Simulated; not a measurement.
## AlP (F-43m): refractive index against wavelength

The refractive index of AlP (F-43m) below the direct gap (3.35 eV on the mesh) is read from one computed spectrum, n = √(Re ε).

It takes space group F-43m (No. 216, cubic). The conventional cell has a = 5.451 Å, b = 5.451 Å, c = 5.451 Å, α = 90.00°, β = 90.00°, γ = 90.00°. Around P on site c lie 4 Al at 2.36 Å. Around Al on site a lie 4 P at 2.36 Å.

Method: PBE, independent particles, k-mesh 10×10×10 with interpolation inside its cells, Gaussian parameter 0.15 eV.

Launch of the response step: `dft run input.yaml --threads 4 --pin off --max-ram 8192MiB --backend cpu --events-out ev --progress --plain --runs-dir out`. The run took 4 s, on 4 threads of Arm Neoverse V1, with other jobs on the host.

```tsv
wavelength (nm)	photon energy E (eV)	n
1550	0.800	2.9867
1310	0.946	3.0017
1064	1.165	3.0296
850	1.459	3.0785
700	1.771	3.1481
633	1.959	3.2003
532	2.331	?
```

In the single-oscillator model n² − 1 = E₀E_d/(E₀² − E²), so 1/(n² − 1) = E₀/E_d − E²/(E₀E_d) is linear in E².

Working, on the rows shown:

| x = E² (eV²) | y = 1/(n² − 1) |
| --- | --- |
| 0.639837 | 0.126257 |
| 0.895757 | 0.124841 |
| 1.35784 | 0.122272 |
| 2.12762 | 0.117964 |
| 3.13716 | 0.112227 |
| 3.83641 | 0.108203 |

Means: x̄ = 1.9991, ȳ = 0.11863. Σ(x − x̄)(y − ȳ) = -0.04609, Σ(x − x̄)² = 8.164. Slope = -0.04609 / 8.164 = -0.005645; intercept = ȳ − slope · x̄ = 0.12991. Turned back into n, the line misses the rows shown by at most 0.00073.

Q: Predict the last column of the withheld row from the fit.

A: At x = 5.4314 the line gives y = 0.099251, that is 3.3280. The run gave 3.3350, so the extrapolation is off by 0.007, 2 % of the range in the table.

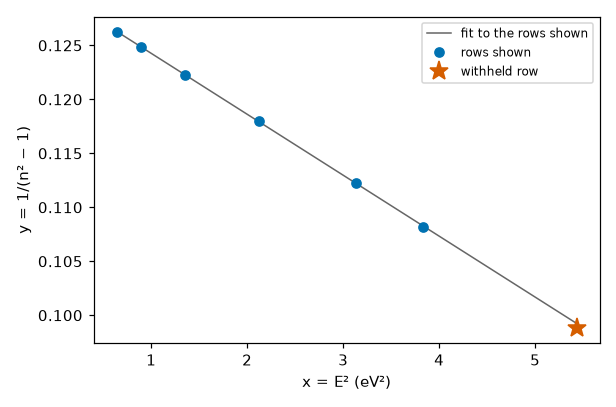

Refitted with all rows, the slope is -0.005719 and the intercept 0.13003. These give E₀ = √(intercept/−slope) = 4.77 eV and E_d = E₀/intercept = 36.7 eV; E₀ is 1.4 times the direct gap. The electronic limit at long wavelengths, without lattice vibrations, is n = √(1 + 1/intercept) = 2.948. The cell comes from an older database entry, whose edges can be off by a per cent or so. Excitons are left out and so are local fields; PBE gaps are as a rule too small.

[Logs are printed without paths, hosts, clocks, repeated set-up lines and the standing remarks that a program may print on its own settings, such as how far it seeks lower states.]
